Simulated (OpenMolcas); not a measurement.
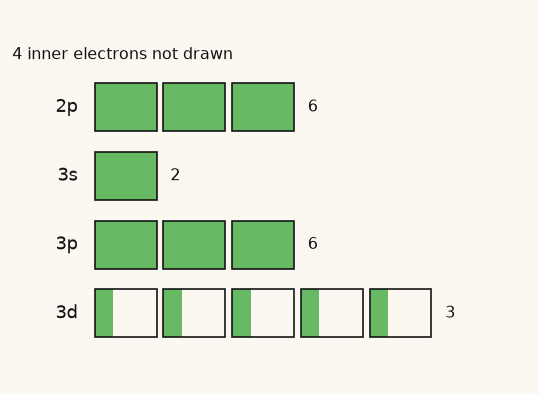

The outer shells of the leading configuration of the lowest level: a box for each of the 2l + 1 orbitals, shaded by the share of the shell that is filled, with the electron count at the right.

## Multiconfigurational calculation for Cr³⁺

Cr³⁺, among 6 point charges of −2 e at 1.84 Å, octahedron (Oh), whose field is part of the energies. Computed at this level: state-averaged SS-CASPT2, IPEA shift 0.25, imaginary shift 0.1 hartree, closed shells 3s 3p correlated, active space 3 electrons in the shell 3d, basis ANO-RCC-VDZP, DKH2 scalar Hamiltonian, spin-orbit coupling by RASSI with atomic mean-field integrals (OpenMolcas).

Input file:
```
&GATEWAY
Coord
1

Cr 0.0 0.0 0.0
Basis=ANO-RCC-VDZP
Group=XYZ
NoMove
AngMom=0.0 0.0 0.0
AMFI
XField
3 Angstrom 0
1.840000 0.000000 0.000000 -2.000000
0.000000 1.840000 0.000000 -2.000000
0.000000 0.000000 1.840000 -2.000000
&SEWARD
&RASSCF
FileOrb=start.orb
Symmetry=1
Spin=4
nActEl=3 0 0
Inactive=3 6
Ras2=5 0
CIRoot=10 10 1
SDav=10
CIMx=300
Iter=120 100
PrWF=0.3
OrbListing=Nothing
MaxOrb=0
>>> COPY $Project.JobIph JOB001
&RASSCF
FileOrb=start.orb
Symmetry=1
Spin=2
nActEl=3 0 0
Inactive=3 6
Ras2=5 0
CIRoot=40 40 1
SDav=40
CIMx=300
Iter=120 100
PrWF=0.3
OrbListing=Nothing
MaxOrb=0
>>> COPY $Project.JobIph JOB002
&RASSI
NrOfJobIphs=2 10 40
1 2 3 4 5 6 7 8 9 10
1 2 3 4 5 6 7 8 9 10 11 12 13 14 15 16 17 18 19 20 21 22 23 24 25 26 27
28 29 30 31 32 33 34 35 36 37 38 39 40
IphNames
JOB001
JOB002
EJob
SpinOrbit
DIPRint=1.0
SOCoupling=1000.0
Subsets=2
Property=9
'ANGMOM' 1 'ANGMOM' 2 'ANGMOM' 3 'MLTPL  1' 1 'MLTPL  1' 2 'MLTPL  1' 3
'AMFI' 1 'AMFI' 2 'AMFI' 3
SOProperty=3
'ANGMOM' 1 'ANGMOM' 2 'ANGMOM' 3
>>> COPY JOB001 $Project.JobIph
&CASPT2
Multistate=10 1 2 3 4 5 6 7 8 9 10
NoMult
Frozen=2 3
IPEA=0.25
Imaginary=0.1
MaxIter=60
WThr=0.0 0.3 0.05
PrWF=0.5
NoMix
>>> COPY JOB002 $Project.JobIph
&CASPT2
Multistate=40 1 2 3 4 5 6 7 8 9 10 11 12 13 14 15 16 17 18 19 20 21 22
23 24 25 26 27 28 29 30 31 32 33 34 35 36 37 38 39 40
NoMult
Frozen=2 3
IPEA=0.25
Imaginary=0.1
MaxIter=60
WThr=0.0 0.3 0.05
PrWF=0.5
NoMix
```

The file start.orb holds starting orbitals from an earlier step. A driver script formed the levels outside the program, from RASSI's spin-orbit matrix and the CASPT2 energies (for multi-state variants, the effective Hamiltonian), averaged over the components of each term or state. The log and the time are those of the CASPT2 step.

Launched with:
```bash
OMP_NUM_THREADS=1 MOLCAS_MEM=1689 MOLCAS_PROJECT=a pymolcas a.inp > a.log  # once for each step of the input, in one work folder
```

Output (extracts):
```
--- CASPT2 ---
Orbital specifications:
      -----------------------

      Symmetry species                           1   2
                                                ag  au
      Frozen orbitals                            2   3
      Inactive orbitals                          1   3
      Active orbitals                            5   0
      Secondary orbitals                         7  13
      Deleted orbitals                           0   0
      Number of basis functions                 15  19
Type of calculation                        SS-CASPT2
      Fock operator                              state-specific
      IPEA shift                                 0.25
      Real shift                                 0.00
      Imaginary shift                            0.10
      The input orbitals will be transformed to quasi-canonical
Reference energy:       -1058.1616376307
      E2 (Non-variational):      -0.2606491341
      Shift correction:          -0.0000904079
      E2 (Variational):          -0.2607395420
      Total energy:           -1058.4223771727
      Residual norm:              0.0000004304
      Reference weight:           0.95740
      Contributions to the CASPT2 correlation energy
      Active & Virtual Only:         -0.0183052389
      One Inactive Excited:          -0.1126676812
      Two Inactive Excited:          -0.1296762141
Reference energy:       -1058.1290739909
      E2 (Non-variational):      -0.2579229046
      Shift correction:          -0.0000841036
      E2 (Variational):          -0.2580070082
      Total energy:           -1058.3870809991
      Residual norm:              0.0000009454
      Reference weight:           0.95842
      Contributions to the CASPT2 correlation energy
      Active & Virtual Only:         -0.0167602234
      One Inactive Excited:          -0.1120635529
      Two Inactive Excited:          -0.1290991283
::    CASPT2 Root  1     Total energy:  -1058.42237717
::    CASPT2 Root  2     Total energy:  -1058.38708100
::    CASPT2 Root  3     Total energy:  -1058.38689806
::    CASPT2 Root  4     Total energy:  -1058.38646214
::    CASPT2 Root  5     Total energy:  -1058.36364827
::    CASPT2 Root  6     Total energy:  -1058.36171347
::    CASPT2 Root  7     Total energy:  -1058.36231095
::    CASPT2 Root  8     Total energy:  -1058.31239112
::    CASPT2 Root  9     Total energy:  -1058.31238523
::    CASPT2 Root 10     Total energy:  -1058.31357534
--- CASPT2 ---
Orbital specifications:
      -----------------------

      Symmetry species                           1   2
                                                ag  au
      Frozen orbitals                            2   3
      Inactive orbitals                          1   3
      Active orbitals                            5   0
      Secondary orbitals                         7  13
      Deleted orbitals                           0   0
      Number of basis functions                 15  19
Type of calculation                        SS-CASPT2
      Fock operator                              state-specific
      IPEA shift                                 0.25
      Real shift                                 0.00
      Imaginary shift                            0.10
      The input orbitals will be transformed to quasi-canonical
Reference energy:       -1058.0725802659
      E2 (Non-variational):      -0.2722295501
      Shift correction:          -0.0001128859
      E2 (Variational):          -0.2723424360
      Total energy:           -1058.3449227019
      Residual norm:              0.0000008176
      Reference weight:           0.95338
      Contributions to the CASPT2 correlation energy
      Active & Virtual Only:         -0.0232635643
      One Inactive Excited:          -0.1168002794
      Two Inactive Excited:          -0.1321657063
Reference energy:       -1058.0725802659
      E2 (Non-variational):      -0.2720092306
      Shift correction:          -0.0001126440
      E2 (Variational):          -0.2721218746
      Total energy:           -1058.3447021405
      Residual norm:              0.0000008001
      Reference weight:           0.95345
      Contributions to the CASPT2 correlation energy
      Active & Virtual Only:         -0.0232611518
      One Inactive Excited:          -0.1165833013
      Two Inactive Excited:          -0.1321647774
::    CASPT2 Root  1     Total energy:  -1058.34492270
::    CASPT2 Root  2     Total energy:  -1058.34470214
::    CASPT2 Root  3     Total energy:  -1058.33988147
::    CASPT2 Root  4     Total energy:  -1058.33984765
::    CASPT2 Root  5     Total energy:  -1058.33985341
::    CASPT2 Root  6     Total energy:  -1058.32404855
::    CASPT2 Root  7     Total energy:  -1058.32173255
::    CASPT2 Root  8     Total energy:  -1058.32169302
::    CASPT2 Root  9     Total energy:  -1058.32167737
::    CASPT2 Root 10     Total energy:  -1058.30484749
::    CASPT2 Root 11     Total energy:  -1058.30423357
::    CASPT2 Root 12     Total energy:  -1058.30451651
::    CASPT2 Root 13     Total energy:  -1058.30157423
::    CASPT2 Root 14     Total energy:  -1058.30104373
::    CASPT2 Root 15     Total energy:  -1058.30071121
::    CASPT2 Root 16     Total energy:  -1058.29568337
::    CASPT2 Root 17     Total energy:  -1058.29601655
::    CASPT2 Root 18     Total energy:  -1058.27866875
::    CASPT2 Root 19     Total energy:  -1058.27864611
::    CASPT2 Root 20     Total energy:  -1058.27878031
::    CASPT2 Root 21     Total energy:  -1058.25946575
::    CASPT2 Root 22     Total energy:  -1058.25925788
::    CASPT2 Root 23     Total energy:  -1058.25900841
::    CASPT2 Root 24     Total energy:  -1058.25716182
::    CASPT2 Root 25     Total energy:  -1058.25798038
::    CASPT2 Root 26     Total energy:  -1058.25809744
::    CASPT2 Root 27     Total energy:  -1058.22940921
::    CASPT2 Root 28     Total energy:  -1058.22934963
::    CASPT2 Root 29     Total energy:  -1058.23115389
::    CASPT2 Root 30     Total energy:  -1058.22767572
```

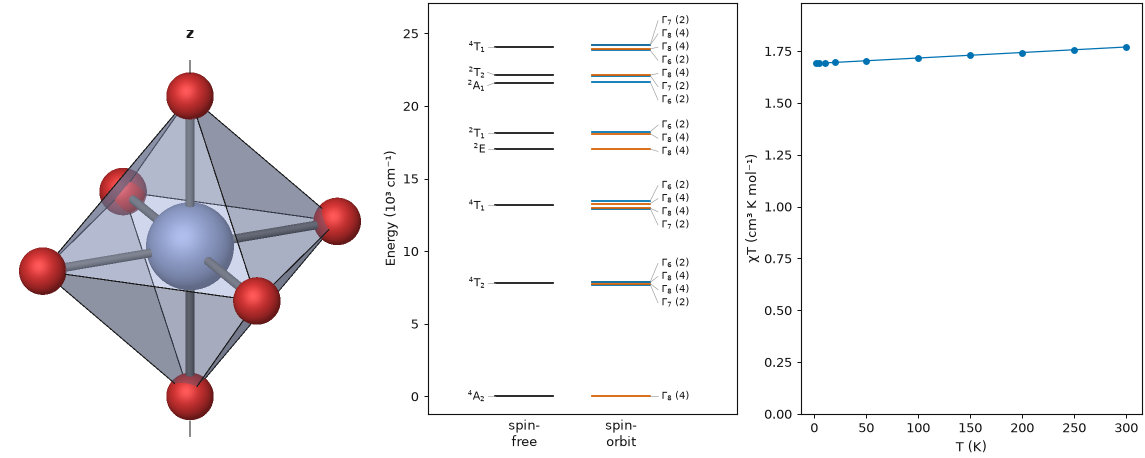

Cr³⁺ (3d³) among 6 point charges of −2 e at 1.84 Å, arranged as: octahedron (Oh), with its levels and susceptibility. Labels give the representation in O, Td, D4 or D3 as the site allows (double group for half-integer spin) where it could be assigned and, in brackets, the degeneracy; spin-free states, where drawn, share the zero of the spin-orbit levels. Powder susceptibility by Van Vleck's formula. The ground level is Γ₈, 4-fold degenerate, 100 % from states of spin multiplicity 4. The next level lies at 7,700 cm⁻¹ (Γ₇). The lowest spin-free state is ⁴A₂, from the free-ion F term; of the same spin there follow at 7,810 cm⁻¹ (⁴T₂), 13,100 cm⁻¹ (⁴T₁) and 24,100 cm⁻¹ (⁴T₁) above it. χT is 1.69 cm³ K mol⁻¹ at 2 K and 1.77 at 300 K, an effective moment of 3.76 μB.

Key numbers:

| quantity | value |
| --- | --- |
| outcome | converged; degenerate states are split by up to 425 cm⁻¹ |
| energy of the lowest spin-free term | −1058.42238 hartree |
| energy of the lowest spin-orbit level | −1058.42250 hartree |
| CASPT2 correlation energy | −0.2607 hartree |
| largest spread among components of a term | 424.6 cm⁻¹ |
| lowest reference weight | 0.946 |
| hardware | 1 CPU thread, shared host |
| wall time | 3.4 s |

Remarks:

The components of ⁴T1, which symmetry makes degenerate, are split by 425 cm⁻¹ in CASPT2, and those of 9 more by over 50 cm⁻¹. This is an artefact; the levels of such states rest on averages and are uncertain by about as much. Caveats: point charges lack covalency, field too small at true ligand charges.
